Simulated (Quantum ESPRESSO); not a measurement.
# Bands by layer and vacuum level of monolayer H-MoSe2, strain -4 %, part 3 of 3

Wanted: the bands by layer, the work function or ionisation potential, and valence spectra of monolayer H-MoSe2, strain -4 %.

Quantum ESPRESSO 7.5; DFT, PBEsol, plane waves, ultrasoft GBRV pseudopotentials, scalar-relativistic.

So far, gap on the k-mesh (eV): step 2 (relaxing the atoms) 1.45.

### 5. Bands by layer

The bands are solved at chosen points on the fixed potential, and their plane-wave coefficients give each state's share by layer.

bands.in reads:

```
&control
  calculation = 'bands'
  prefix = 'pes'
  outdir = './tmp'
  pseudo_dir = './pp'
  verbosity = 'high'
/
&system
  ibrav = 0
  nat = 3
  ntyp = 2
  ecutwfc = 40.0
  ecutrho = 200.0
  occupations = 'smearing'
  nbnd = 21
  smearing = 'fd'
  degauss = 0.00147
/
&electrons
  conv_thr = 1.8e-08
  mixing_beta = 0.3
  electron_maxstep = 120
  mixing_mode = 'local-TF'
  diago_full_acc = .true.
/
ATOMIC_SPECIES
Se 78.9710 se_pbesol_v1.uspp.F.UPF
Mo 95.9500 mo_pbesol_v1.uspp.F.UPF
CELL_PARAMETERS angstrom
 3.160321960 0.000000000 0.000000000
 -1.580160980 2.736917830 0.000000000
 0.000000000 0.000000000 18.225535660
ATOMIC_POSITIONS crystal
Se 0.000000000 0.000000000 0.593158730
Mo 0.333333330 0.666666670 0.499940990
Se 0.000000000 0.000000000 0.406722940
K_POINTS crystal
48
 0.33333333 0.33333333 0.00000000 1
 0.31666667 0.31666667 0.00000000 1
 0.30000000 0.30000000 0.00000000 1
 0.28333333 0.28333333 0.00000000 1
 0.26666667 0.26666667 0.00000000 1
 0.25000000 0.25000000 0.00000000 1
 ! [... 40 more points ...]
 0.36666667 0.26666667 0.00000000 1
 0.35000000 0.30000000 0.00000000 1
```

Started as:

```
$ OMP_NUM_THREADS=1 mpirun -n 4 pw.x -nk 4 -in bands.in > bands.out
```

The log of the run:

```text
[banner, memory and clock lines left out]
Program PWSCF v.7.5 starts

          URL

     Atomic positions and unit cell read from directory:
     ./tmp/pes.save/

     Message from routine setup:
     using ibrav=0 with symmetry is DISCOURAGED, use correct ibrav instead

     G-vector sticks info

     bravais-lattice index     =            0
     lattice parameter (alat)  =       5.9721  a.u.
     unit-cell volume          =    1063.8245 (a.u.)^3
     number of atoms/cell      =            3
     number of atomic types    =            2
     number of electrons       =        26.00
     number of Kohn-Sham states=           21
     kinetic-energy cutoff     =      40.0000  Ry
     charge density cutoff     =     200.0000  Ry
     Exchange-correlation= SLA  PW   PSX  PSC
                           (   1   4  10   8   0   0   0)

     celldm(1)=   5.972143  celldm(2)=   0.000000  celldm(3)=   0.000000
     celldm(4)=   0.000000  celldm(5)=   0.000000  celldm(6)=   0.000000

     crystal axes: (cart. coord. in units of alat)
               a(1) = (   1.000000   0.000000   0.000000 )
               a(2) = (  -0.500000   0.866025   0.000000 )
               a(3) = (   0.000000   0.000000   5.766987 )

     reciprocal axes: (cart. coord. in units 2 pi/alat)
               b(1) = (  1.000000  0.577351 -0.000000 )
               b(2) = (  0.000000  1.154701  0.000000 )
               b(3) = (  0.000000 -0.000000  0.173401 )

     PseudoPot. # 1 for Se read from file:
     ./pp/se_pbesol_v1.uspp.F.UPF
     Pseudo is Ultrasoft + core correction, Zval =  6.0
     Generated by new atomic code, or converted to UPF format
     Using radial grid of  877 points,  6 beta functions with:
                l(1) =   0
                l(2) =   0
                l(3) =   1
                l(4) =   1
                l(5) =   2
                l(6) =   2
     Q(r) pseudized with  8 coefficients,  rinner =    1.300   1.300   1.300
                                                       1.300   1.300

     PseudoPot. # 2 for Mo read from file:
     ./pp/mo_pbesol_v1.uspp.F.UPF
     Pseudo is Ultrasoft + core correction, Zval = 14.0
     Generated by new atomic code, or converted to UPF format
     Using radial grid of  889 points,  6 beta functions with:
                l(1) =   0
                l(2) =   0
                l(3) =   1
                l(4) =   1
                l(5) =   2
                l(6) =   2
     Q(r) pseudized with  6 coefficients,  rinner =    1.000   1.000   1.000
                                                       1.000   1.000

     atomic species   valence    mass     pseudopotential
     Se                6.00    78.97100     Se( 1.00)
     Mo               14.00    95.95000     Mo( 1.00)

      6 Sym. Ops. (no inversion) found

                                    s                        frac. trans.

      isym =  1     identity

 cryst.   s( 1) = (     1          0          0      )
                  (     0          1          0      )
                  (     0          0          1      )

 cart.    s( 1) = (  1.0000000  0.0000000  0.0000000 )
                  (  0.0000000  1.0000000  0.0000000 )
                  (  0.0000000  0.0000000  1.0000000 )

      isym =  2     120 deg rotation - cryst. axis [0,0,1]

 cryst.   s( 2) = (     0          1          0      )
                  (    -1         -1          0      )
                  (     0          0          1      )

 cart.    s( 2) = ( -0.5000000 -0.8660258  0.0000000 )
                  (  0.8660250 -0.5000000  0.0000000 )
                  (  0.0000000  0.0000000  1.0000000 )

      isym =  3     120 deg rotation - cryst. axis [0,0,-1]

 cryst.   s( 3) = (    -1         -1          0      )
                  (     1          0          0      )
                  (     0          0          1      )

 cart.    s( 3) = ( -0.5000000  0.8660258  0.0000000 )
[...]
isym =  4     inv. 180 deg rotation - cart. axis [1,0,0]

 cryst.   s( 4) = (    -1          0          0      )
[...]
cart.    s( 4) = ( -1.0000000  0.0000000  0.0000000 )
[...]
isym =  5     inv. 180 deg rotation - cryst. axis [0,1,0]

 cryst.   s( 5) = (     1          1          0      )
[...]
cart.    s( 5) = (  0.5000000  0.8660258  0.0000000 )
[...]
(  0.0000000  0.0000000  1.0000000 )

      isym =  6     inv. 180 deg rotation - cryst. axis [1,1,0]

 cryst.   s( 6) = (     0         -1          0      )
                  (    -1          0          0      )
                  (     0          0          1      )

 cart.    s( 6) = (  0.5000000 -0.8660258  0.0000000 )
                  ( -0.8660250 -0.5000000  0.0000000 )
                  (  0.0000000  0.0000000  1.0000000 )

   Cartesian axes

     site n.     atom                  positions (alat units)
         1        Se     tau(   1) = (   0.0000000   0.0000000   3.4207387  )
         2        Mo     tau(   2) = (  -0.0000000   0.5773500   2.8831532  )
         3        Se     tau(   3) = (   0.0000000   0.0000000   2.3455659  )

   Crystallographic axes

     site n.     atom                  positions (cryst. coord.)
         1        Se     tau(   1) = (  0.0000000  0.0000000  0.5931587  )
         2        Mo     tau(   2) = (  0.3333333  0.6666667  0.4999410  )
[...]
number of k points=    48  Fermi-Dirac smearing, width (Ry)=  0.0015
                       cart. coord. in units 2pi/alat
        k(    1) = (   0.3333333   0.5773505   0.0000000), wk =   0.0416667
        k(    2) = (   0.3166667   0.5484830   0.0000000), wk =   0.0416667
        k(    3) = (   0.3000000   0.5196155   0.0000000), wk =   0.0416667
        k(    4) = (   0.2833333   0.4907480   0.0000000), wk =   0.0416667
        k(    5) = (   0.2666667   0.4618804   0.0000000), wk =   0.0416667
        k(    6) = (   0.2500000   0.4330129   0.0000000), wk =   0.0416667
        k(    7) = (   0.2333333   0.4041454   0.0000000), wk =   0.0416667
        k(    8) = (   0.2166667   0.3752779   0.0000000), wk =   0.0416667
        k(    9) = (   0.2000000   0.3464103   0.0000000), wk =   0.0416667
        k(   10) = (   0.1833333   0.3175428   0.0000000), wk =   0.0416667
[...]
cryst. coord.
[...]
k(   44) = (   0.4166667   0.1666667   0.0000000), wk =   0.0416667
        k(   45) = (   0.4000000   0.2000000   0.0000000), wk =   0.0416667
        k(   46) = (   0.3833333   0.2333333   0.0000000), wk =   0.0416667
        k(   47) = (   0.3666667   0.2666667   0.0000000), wk =   0.0416667
        k(   48) = (   0.3500000   0.3000000   0.0000000), wk =   0.0416667

     Dense  grid:    50993 G-vectors     FFT dimensions: (  27,  27, 160)

     Smooth grid:    36175 G-vectors     FFT dimensions: (  25,  25, 144)

     Dynamical RAM for                 wfc:       1.46 MB

     Dynamical RAM for     wfc (w. buffer):       1.46 MB

     Dynamical RAM for           str. fact:       1.56 MB

     Dynamical RAM for           local pot:       0.00 MB

     Dynamical RAM for          nlocal pot:       3.74 MB

     Dynamical RAM for                qrad:       2.27 MB

     Dynamical RAM for          rho,v,vnew:       5.00 MB

     Dynamical RAM for           G-vectors:       3.19 MB

     Dynamical RAM for          h,s,v(r/c):       0.08 MB

     Dynamical RAM for          <psi|beta>:       0.02 MB

     Dynamical RAM for                 psi:       2.91 MB

     Dynamical RAM for                hpsi:       2.91 MB

     Dynamical RAM for                spsi:       2.91 MB

     Dynamical RAM for      wfcinit/wfcrot:       2.92 MB

     Dynamical RAM for           addusdens:      37.15 MB

     The potential is recalculated from file :
     ./tmp/pes.save/charge-density

     negative rho (up, down):  2.373E-03 0.000E+00
     Starting wfcs are   21 randomized atomic wfcs

     Band Structure Calculation
     Davidson diagonalization with overlap

     Computing kpt #:     1  of    12 on this pool

     Computing kpt #:     2  of    12 on this pool

     Computing kpt #:     3  of    12 on this pool

     Computing kpt #:     4  of    12 on this pool

     Computing kpt #:     5  of    12 on this pool

     Computing kpt #:     6  of    12 on this pool

     Computing kpt #:     7  of    12 on this pool

     Computing kpt #:     8  of    12 on this pool

     Computing kpt #:     9  of    12 on this pool

     Computing kpt #:    10  of    12 on this pool

     Computing kpt #:    11  of    12 on this pool

     Computing kpt #:    12  of    12 on this pool

     ethr =  6.92E-11,  avg # of iterations = 73.6

     End of band structure calculation

          k = 0.3333 0.5774 0.0000 (  4590 PWs)   bands (ev):

   -59.9129 -34.1900 -34.1481 -34.1424 -11.5365 -11.4530  -4.8525  -4.3033
    -3.6960  -2.7743  -2.6609  -1.7536   0.6668   2.6256   3.0030   4.0658
     5.6473   7.4723   7.6145   9.6572  10.8150

          k = 0.3167 0.5485 0.0000 (  4596 PWs)   bands (ev):

   -59.9131 -34.1968 -34.1428 -34.1391 -11.5454 -11.4670  -4.8361  -4.3856
    -3.5866  -2.7669  -2.6713  -1.7282   0.6432   2.6438   3.0228   4.0378
     5.6194   7.3621   7.7922   9.5977  10.5985

          k = 0.3000 0.5196 0.0000 (  4596 PWs)   bands (ev):

   -59.9137 -34.2078 -34.1440 -34.1213 -11.5732 -11.5125  -4.7817  -4.5217
    -3.3640  -2.7486  -2.7038  -1.6500   0.5750   2.6842   3.0742   3.9566
     5.5420   7.3179   8.0409   9.4377  10.1409

          k = 0.2833 0.4907 0.0000 (  4602 PWs)   bands (ev):

   -59.9147 -34.2158 -34.1461 -34.1011 -11.6210 -11.5925  -4.6835  -4.6239
    -3.1288  -2.7504  -2.7081  -1.5267   0.4760   2.7117   3.1440   3.8413
     5.4288   7.3827   8.3007   9.2164   9.6579

          k = 0.2667 0.4619 0.0000 (  4572 PWs)   bands (ev):

   -59.9162 -34.2191 -34.1492 -34.0804 -11.7070 -11.6884  -4.6692  -4.5393
    -2.9683  -2.7973  -2.5893  -1.3725   0.3673   2.6864   3.2177   3.7221
     5.2971   7.5384   8.5127   8.9554   9.2473

          k = 0.2500 0.4330 0.0000 (  4566 PWs)   bands (ev):

[...]
5.1658   7.7532   8.4527   8.6622   9.0612

          k = 0.2333 0.4041 0.0000 (  4568 PWs)   bands (ev):

[...]
5.0516   7.8957   8.2467   8.3436   8.8717

          k = 0.2167 0.3753 0.0000 (  4564 PWs)   bands (ev):

[...]
4.9651   7.6291   8.0109   8.4361   8.5683

          k = 0.2000 0.3464 0.0000 (  4542 PWs)   bands (ev):

[...]
4.9058   7.2710   7.6762   8.2309   8.7562

          k = 0.1833 0.3175 0.0000 (  4538 PWs)   bands (ev):

[...]
4.8630   6.9233   7.3491   7.9180   9.0550

[...]
k = 0.4167 0.4330 0.0000 (  4576 PWs)   bands (ev):

[...]
5.0156   6.6727   9.0866   9.3485   9.7443

          k = 0.4000 0.4619 0.0000 (  4586 PWs)   bands (ev):

[...]
5.2150   6.7992   9.0752   9.2089   9.8379

          k = 0.3833 0.4907 0.0000 (  4592 PWs)   bands (ev):

[...]
-3.2553  -2.6545  -2.4600  -1.6312   0.5409   2.7631   3.2369   3.8859
     5.3923   6.9501   8.6252   9.3449  10.1049

          k = 0.3667 0.5196 0.0000 (  4592 PWs)   bands (ev):

   -59.9135 -34.2131 -34.1436 -34.1178 -11.5655 -11.4969  -4.8078  -4.5850
    -3.3829  -2.6795  -2.6705  -1.6858   0.5978   2.6959   3.1022   3.9756
     5.5308   7.1237   8.1967   9.4852  10.3921

          k = 0.3500 0.5485 0.0000 (  4594 PWs)   bands (ev):

   -59.9130 -34.1978 -34.1427 -34.1384 -11.5444 -11.4650  -4.8394  -4.3967
    -3.5846  -2.7596  -2.6666  -1.7332   0.6464   2.6449   3.0263   4.0407
     5.6179   7.3158   7.8332   9.6051  10.6647

     XML data file, pseudopotentials, collected wavefunctions

                                        0.00s GPU  (     877 calls)
```

Run time: 22 s. Hardware: 4 MPI ranks of Intel Xeon Platinum 8375C at 2.90GHz (Ice Lake), shared host.

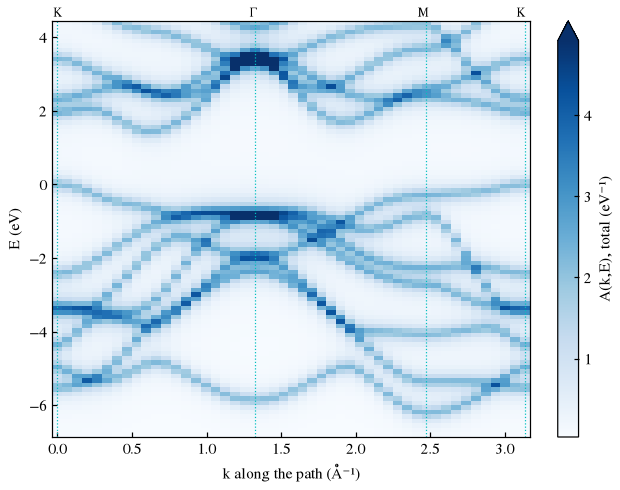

A(k,E), total over k along the path and E. Zero: valence-band maximum.

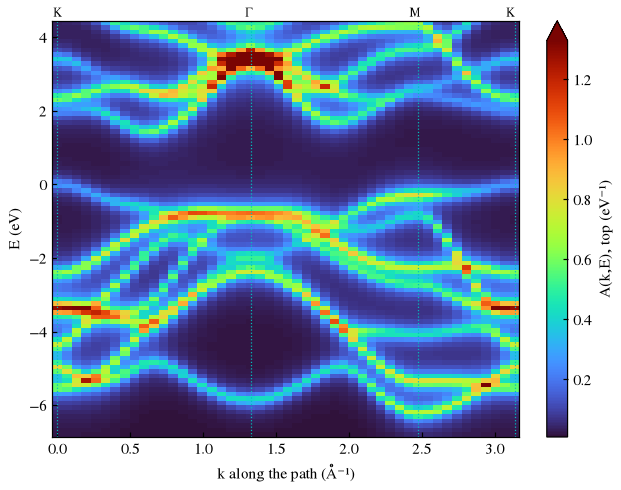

A(k,E), top over k along the path and E. Zero: valence-band maximum.

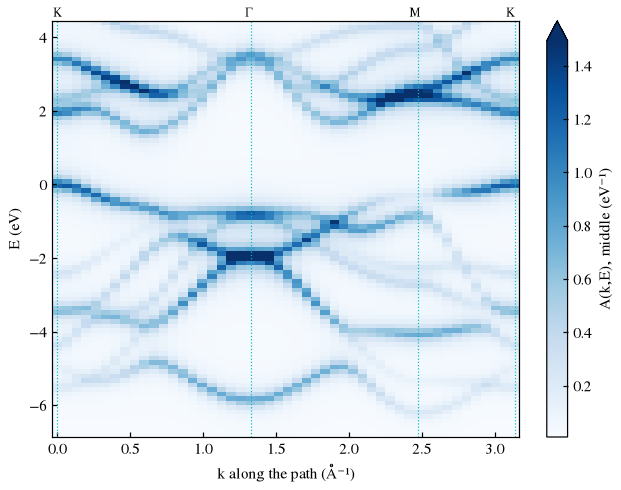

A(k,E), middle over k along the path and E. Zero: valence-band maximum.

Peaks of A(k,E) at the labelled points: for each region the eleven nearest the zero at most, each over 6 % of that point's highest, and the highest may be left out; weight and spread sum the levels within three half widths or 0.3 eV, so near peaks share levels. Peaks of the spectral function, the first 40 of 72 rows:

```
point  weight on  E (eV)  A (1/eV)  weight near the peak  rms spread of levels (eV)
    K      total   -5.52      2.33                     1                          0
    K      total   -4.96     2.438                     1                          0
    K      total   -4.36     2.397                     1                          0
    K      total   -3.38     3.851                     2                      0.057
    K      total   -2.42     2.263                     1                          0
    K      total       0     2.171                     1                          0
    K      total    1.98      2.46                     2                      0.189
    K      total    2.34     2.479                     2                      0.189
    K      total     3.4     2.218                     1                          0
    K        top   -5.52      0.65                 0.274                          0
    K        top   -4.96      0.82                 0.343                          0
    K        top   -4.36     0.756                 0.315                          0
    K        top   -3.36     1.284                  0.66                      0.055
    K        top   -2.42     0.652                 0.286                          0
    K        top       0     0.264                 0.119                          0
    K        top    2.34     0.631                 0.353                      0.151
    K        top     3.4     0.384                 0.171                          0
    K     middle   -5.52     0.221                 0.096                          0
    K     middle   -4.96     0.136                 0.046                          0
    K     middle   -4.36     0.291                 0.123                          0
    K     middle   -3.44     0.689                 0.321                      0.023
    K     middle   -2.42     0.285                 0.123                          0
    K     middle       0      1.28                 0.597                          0
    K     middle    1.96     1.102                 0.686                      0.172
    K     middle    2.32     0.605                 0.686                      0.172
    K     middle     3.4      1.01                 0.463                          0
    Γ      total   -5.86     2.139                     1                          0
    Γ      total   -2.34     2.725                     3                       0.19
    Γ      total   -1.96     4.623                     3                       0.19
    Γ      total   -0.82     5.999                     3                      0.043
    Γ      total    3.36     5.952                     4                      0.104
    Γ      total     3.5     5.976                     4                      0.104
    Γ      total    4.28      2.67                     2                      0.216
    Γ        top   -5.86     0.435                 0.203                          0
    Γ        top   -2.36     0.761                  0.53                      0.196
    Γ        top   -1.96     0.539                  0.53                      0.196
    Γ        top   -0.82     1.099                 0.553                      0.045
    Γ        top     3.5     2.124                 1.399                      0.104
    Γ        top    4.28     0.588                 0.508                       0.21
    Γ     middle   -5.86     0.781                 0.366                          0
```

States with weight above 0.08 nearest the zero at K of the zone, within the window kept, -6.2 to 4.4 eV (levels that the program groups as degenerate share a row):

```csv
E (eV),"weight, total","weight, top","weight, middle"
-5.52,1.00,0.27,0.10
-4.97,1.00,0.34,0.05
-4.36,1.00,0.32,0.12
-3.44,1.00,0.24,0.31
-3.33,1.00,0.42,0.01
-2.42,1.00,0.29,0.12
0.00,1.00,0.12,0.60
1.96,1.00,0.07,0.48
2.34,1.00,0.28,0.20
3.40,1.00,0.17,0.46
```

States with weight above 0.08 nearest the zero at Γ of the zone, within the window kept, -6.2 to 4.4 eV (levels that the program groups as degenerate share a row):

```
E (eV)  weight, total  weight, top  weight, middle
 -5.86           1.00         0.20            0.37
 -2.36           1.00         0.33            0.04
 -1.96           2.00         0.20            1.05
 -0.86           2.00         0.34            0.42
 -0.77           1.00         0.22            0.23
  3.31           2.00         0.66            0.21
  3.52           2.00         0.74            0.33
  4.28           1.00         0.19            0.01
```

States with weight above 0.08 nearest the zero at M of the zone, within the window kept, -6.2 to 4.4 eV (levels that the program groups as degenerate share a row):

| E (eV) | weight, total | weight, top | weight, middle |
| --- | --- | --- | --- |
| -5.36 | 1.00 | 0.37 | 0.04 |
| -4.07 | 1.00 | 0.21 | 0.36 |
| -2.72 | 1.00 | 0.22 | 0.15 |
| -2.27 | 1.00 | 0.32 | 0.10 |
| -0.84 | 1.00 | 0.18 | 0.32 |
| -0.30 | 1.00 | 0.36 | 0.06 |
| 2.40 | 1.00 | 0.04 | 0.75 |
| 2.59 | 1.00 | 0.16 | 0.39 |
| 3.68 | 1.00 | 0.24 | 0.16 |
| 4.33 | 1.00 | 0.32 | 0.17 |

### 6. What came out

```yaml
ionisation_potential: 5.23 eV
electron_affinity_kohn_sham: 3.78 eV
```

In words: The valence top of monolayer H-MoSe2, strain -4 % lies 5.23 eV below the vacuum and the lowest empty level 3.78 eV. The gap on the path is indirect, from K to a point between K and Γ. The strain counts from the parent's lattice, not from this functional's own. The affinity uses the Kohn–Sham gap, which is too small, so the true affinity is lower and the true ionisation potential usually higher.

[Logs are printed without paths, hosts, clocks, repeated set-up lines and the standing remarks that a program may print on its own settings, such as how far it seeks lower states.]

[Hosts, paths, dates, database ids (printed as entryN), source tags and the programs' standing remarks are cut or masked in the printed files.]

[Maps of the electrostatic potential energy from the unnamed code leave out the sawtooth potential of an applied field or a dipole correction, so their vacuum need not be flat; work functions include it.]
